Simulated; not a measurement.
# Single-point calculation of CdPt

System: CdPt (P4/mmm, 2 atoms in the cell).
Method: DFT, PBEsol, plane waves, PAW, spin-polarised.

The structure derives from a Materials Project entry.

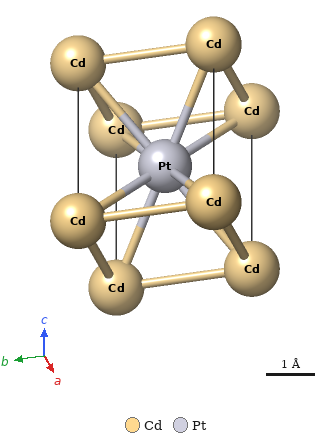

The structure (ball-and-stick view of the cell of the calculation, seen at an oblique angle). An atom can appear more than once, as a periodic image. Near neighbours in the periodic cell (some may lie outside the picture): Cd has 4 Cd at 2.99 Å and 8 Pt at 2.86 Å; Pt has 8 Cd at 2.86 Å and 4 Pt at 2.99 Å.

The input:
```yaml
crystal:
  lattice:
    - [2.9854569163, 0.0, 0.0]
    - [0.0, 2.9854569163, 0.0]
    - [0.0, 0.0, 3.8460541645]
  atoms:
    - { symbol: Cd, position: [0.0, 0.0, 0.0] }
    - { symbol: Pt, position: [0.5, 0.5, 0.5] }
basis:
  ecutwfc: 420
  ecutrho_ratio: 4
kpoints:
  mp_grid: { grid: [4, 4, 3] }
hamiltonian:
  xc: pbesol
scf:
  occupations: { method: gaussian, width: 0.05 }
output:
  forces: true
  stress: true
magnetization:
  spin_polarized: true
```

Run as:
```bash
dft run input.yaml --threads 4 --pin off --max-ram 9216MiB --backend cpu --events-out ev --progress --plain --runs-dir out
```

The program's output:
```
band count auto-derived: 24 (N_el = 38.0; filled up to band 19; 23 by the electrons, moments and atoms)
Engine: dft, aarch64-unknown-linux-gnu
Pseudopotentials: kind: paw
Pseudopotential: Cd, paw, valence charge 20, recommended cutoff 420 eV (normal), Cd.paw
Pseudopotential: Pt, paw, valence charge 18, recommended cutoff 420 eV (normal), Pt.paw
Functional definition: PBEsol
  exchange = pbesol_x
  correlation = pbesol_c
Crystal: 2 atoms, lattice volume = 34.280 Å³
Basis set: ecut = 420 eV, 633 PW (Γ), exchange–correlation on 40×40×54 points (8 copies of the dense FFT grid, shifted against one another)
Bands: 24, of which v1, the nominal top of the filled ones, is band 19 counted from 1 (18 counted from 0)
Symmetry: 16 space group operations
Space group: P4/mmm (ITA 123), of the structure as read, at distance tolerance 3.2e-5 Å
k-points: 12 of 48
Non-local potential: Cd, projectors of the file, l = 0: 3, l = 1: 2, l = 2: 2, l = 3: 1
Non-local potential: Pt, projectors of the file, l = 0: 3, l = 1: 2, l = 2: 2, l = 3: 1
PAW form: soft (Blöchl's): semilocal exchange-correlation on the pseudo side does not see the compensation charge
PAW frozen core: Cd, regenerated for the run's functional, and the local potential with it (the file was generated under x = pbe(κ = 0.804, μ = 0.2195149727645171), c = pbe(β = 0.06672455060314922))
PAW frozen core: Pt, regenerated for the run's functional, and the local potential with it (the file was generated under x = pbe(κ = 0.804, μ = 0.2195149727645171), c = pbe(β = 0.06672455060314922))
PAW one-centre angular grid: Cd, 590 points (default); XC on 64 Gauss nodes
PAW one-centre angular grid: Pt, 590 points (default); XC on 64 Gauss nodes
Initial density: superposition of atomic densities (chi_scale 0.1, normalization cell, long waves kept (reshape's long-wave potential 0.00 eV rms))
Initial wavefunctions: pseudopotential atomic-orbital guess
Functional: x = pbesol(κ = 0.804, μ = 0.12345679012345678), c = pbesol(β = 0.046)
SCF iter   1: F=—  HF=-20570.348002 eV  |F-HF|=—  |Δ(HF+E_count)|=         —  Δρ=6.44e-2 (↑6.44e-2 ↓6.44e-2)  dr2=8.24e0  dr2_m=0.00e0  M=0.000 μB ∫|m|=0.000 μB  β_m=0.30  ethr=3.10e-3  ⟨swp⟩=5.3  Hψ=1118  notcnv=0
preconditioner: auto → none  [insulator: Δε(μ)=0.448 eV  Ē_g=13.136 eV  σ=0.050 eV  W_gap=0.50  n_scr=14 (ndim 8)  ℏωp=29.7 eV  f_vac=0.000  D(μ)=1.88/eV (n_scr^D=18)  ε∞_Penn≈6.1]
SCF iter   2: F=—  HF=-20567.602906 eV  |F-HF|=—  |Δ(HF+E_count)|=    2.75e0  Δρ=3.59e-2 (↑3.59e-2 ↓2.33e-2)  dr2=4.03e-1  dr2_m=2.22e-1  M=1.131 μB ∫|m|=1.131 μB  ethr=3.10e-3  ⟨swp⟩=3.0  Hψ=649  notcnv=0  defer=10
Mixer restart at iter 2: flushing history
SCF iter   3: F=—  HF=-20568.458833 eV  |F-HF|=—  |Δ(HF+E_count)|=         —  Δρ=3.19e-2 (↑2.02e-2 ↓3.19e-2)  dr2=4.33e-1  dr2_m=1.55e-1  M=0.208 μB ∫|m|=0.222 μB  β_m=0.30  ethr=1.06e-3  ⟨swp⟩=3.2  Hψ=1115  notcnv=0  defer=7
SCF iter   4: F=—  HF=-20568.408399 eV  |F-HF|=—  |Δ(HF+E_count)|=   5.04e-2  Δρ=1.87e-2 (↑1.87e-2 ↓1.43e-2)  dr2=5.88e-2  dr2_m=6.27e-2  M=0.208 μB ∫|m|=0.222 μB  β_m=0.32  ethr=1.06e-3  ⟨swp⟩=2.2  Hψ=861  notcnv=0  defer=16
SCF iter   5: F=—  HF=-20568.421522 eV  |F-HF|=—  |Δ(HF+E_count)|=   1.31e-2  Δρ=1.28e-2 (↑1.09e-2 ↓1.28e-2)  dr2=1.84e-2  dr2_m=3.81e-2  M=0.205 μB ∫|m|=0.209 μB  β_m=0.47  ethr=1.55e-4  ⟨swp⟩=2.0  Hψ=855  notcnv=0  defer=20
SCF iter   6: F=—  HF=-20568.445242 eV  |F-HF|=—  |Δ(HF+E_count)|=   2.37e-2  Δρ=5.71e-3 (↑5.71e-3 ↓3.83e-3)  dr2=3.48e-3  dr2_m=6.67e-3  M=0.050 μB ∫|m|=0.056 μB  β_m=0.51  ethr=4.85e-5  ⟨swp⟩=2.4  Hψ=1011  notcnv=0  defer=20
Mixer restart at iter 6: flushing history
SCF iter   7: F=—  HF=-20568.448984 eV  |F-HF|=—  |Δ(HF+E_count)|=         —  Δρ=8.07e-4 (↑8.07e-4 ↓8.07e-4)  dr2=5.97e-4  dr2_m=0.00e0  M=0.000 μB ∫|m|=0.000 μB  β_m=0.51  ethr=9.16e-6  ⟨swp⟩=5.5  Hψ=879  notcnv=0  defer=8
SCF iter   8: F=—  HF=-20568.448820 eV  |F-HF|=—  |Δ(HF+E_count)|=   1.64e-4  Δρ=4.18e-4 (↑4.18e-4 ↓4.18e-4)  dr2=1.59e-4  dr2_m=0.00e0  M=0.000 μB ∫|m|=0.000 μB  β_m=0.56  ethr=1.57e-6  ⟨swp⟩=1.1  Hψ=385  notcnv=0  defer=8
SCF iter   9: F=—  HF=-20568.448836 eV  |F-HF|=—  |Δ(HF+E_count)|=   1.57e-5  Δρ=2.77e-4 (↑2.77e-4 ↓2.77e-4)  dr2=1.40e-4  dr2_m=0.00e0  M=0.000 μB ∫|m|=0.000 μB  β_m=0.48  ethr=4.19e-7  ⟨swp⟩=2.3  Hψ=446  notcnv=0  defer=8
SCF iter  10: F=—  HF=-20568.448805 eV  |F-HF|=—  |Δ(HF+E_count)|=   3.07e-5  Δρ=4.54e-5 (↑4.54e-5 ↓4.54e-5)  dr2=1.19e-6  dr2_m=0.00e0  M=0.000 μB ∫|m|=0.000 μB  β_m=0.59  ethr=3.68e-7  ⟨swp⟩=2.0  Hψ=334  notcnv=0  defer=8
SCF iter  11: F=—  HF=-20568.448773 eV  |F-HF|=—  |Δ(HF+E_count)|=   3.18e-5  Δρ=7.96e-6 (↑7.96e-6 ↓7.96e-6)  dr2=5.25e-8  dr2_m=0.00e0  M=0.000 μB ∫|m|=0.000 μB  β_m=0.55  ethr=2.63e-10  ⟨swp⟩=2.9  Hψ=1107  notcnv=0
SCF iter  12: F=-20568.448773 eV  HF=-20568.448773 eV  |F-HF|=3.64e-11  |Δ(HF+E_count)|=   1.09e-8  Δρ=2.75e-6 (↑2.75e-6 ↓2.75e-6)  dr2=3.30e-9  dr2_m=0.00e0  M=0.000 μB ∫|m|=0.000 μB  ethr=1.38e-10  ⟨swp⟩=1.8  Hψ=957  notcnv=0
SCF 1 converged in 12 iterations: F = -20568.448773 eV  dr2 = 3.30e-9
  greatest PAW one-centre occupation: 1.000 electrons in one spin orbital (limit 2), on the Cd atom at site 0 (counted from 0), in its partial waves of l = 0
```

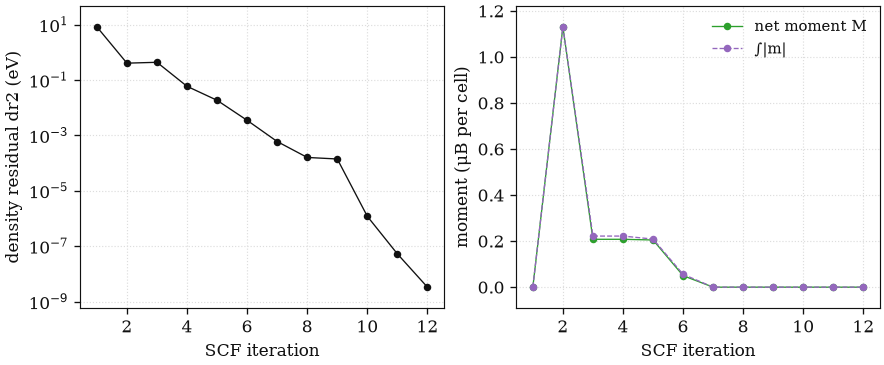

Convergence of the self-consistent field: density residual dr2 and magnetic moment against the SCF iteration. The residual falls almost steadily, with no more than small rises. The net moment starts and ends at 0.0 μB per cell, with excursions between 0.0 and 1.1 on the way, and ∫|m| falls to zero.

```
SCF converged after 12 iterations
Magnetization: 0.0000 μB (19.0000 up, 19.0000 down)
Absolute magnetization: 0.0000 μB (∫|ρ↑−ρ↓|)
Spin contamination: 0.0000 ħ² per cell (⟨S²⟩ above its minimum at these occupations)
Per-site moments (μB) at R_I (Å): [(0.0, 1.1779392106970703), (0.0, 1.1779392106970703)]
Free energy (F): -20568.448773 eV
Harris-Foulkes:  -20568.448773 eV  (|F-HF|=3.64e-11)
Internal energy: -20568.447432 eV  (E = F + TS)
E sigma→0 (E₀):  -20568.448103 eV
Entropy (-TS):   -0.001341 eV (-0.670 meV/atom)
Fermi energy:    19.082354 eV
--- Per-component energies (eV) ---
  E_band       = -491.825061
  E_kinetic    = 1143.439237
  E_local      = -4188.516943  (includes V_loc(G=0)·N_el)
  E_nonlocal   = 239.418856
  E_hartree    = 1833.592472
  E_xc         = -436.416401
  E_vxc        = -524.289690  (∫ρ·V_xc dr)
  E_paw        = -13329.316837  (= ΣΔE_a)
  E_vpaw       = -829.059960  (= ΣTr[D̂ρ^β])
  E_aug_tail   = 0.000192  (compensation charges beyond the density's cutoff)
  E_ewald      = -5831.276950
  E_core_change = 0.628941  (= ΣΔE_core)
  E_smearing   = -0.001341  (= −TS)
  E_closure    = -0.000000  (closes the sum)
  Σ components = -20568.448773   (vs F -20568.448773, Δ=0.00e0)
--- Forces (eV/Å), atoms counted from 1 ---
  atom   1  Cd    -0.00000000     0.00000000     0.00000000
  atom   2  Pt     0.00000000     0.00000000     0.00000000
  max |Σ_I F_I| component: 9.98e-29 eV/Å
--- Stress (GPa, compression-positive) ---
       -6.898008       0.000000       0.000000
        0.000000      -6.898008       0.000000
        0.000000       0.000000       0.882232
  P = ⅓ Tr σ = -4.3046 GPa (-43.046 kbar)
```

Key numbers:

| quantity | value |
| --- | --- |
| outcome | converged |
| space group (tolerance 0.01 Å) | P4/mmm (123) |
| electrons treated | 38 |
| free energy | −20568.4488 eV |
| Fermi energy | 19.082 eV |
| net moment of the cell | 0.00 μB |
| integrated absolute moment | 0.00 μB |
| pressure | −4.30 GPa |
| largest force (length of the vector) | under 0.001 eV/Å |
| hardware | 4 threads of Arm Neoverse V1, 24 GiB of memory available, shared host |
| wall time | 0.78 s (CPU time 1.9 s) |
| peak memory | 0.29 GiB |

Settings chosen away from the usual ones: magnetization = {"spin_polarized": true}, kpoints.mp_grid.grid = [4, 4, 3]. These settings are looser than, or depart from, a standard set-up, so the numbers are not reference values for this system. The program warns: spin is on but no starting moments are given. Spin–orbit coupling is left out, which matters for Pt.
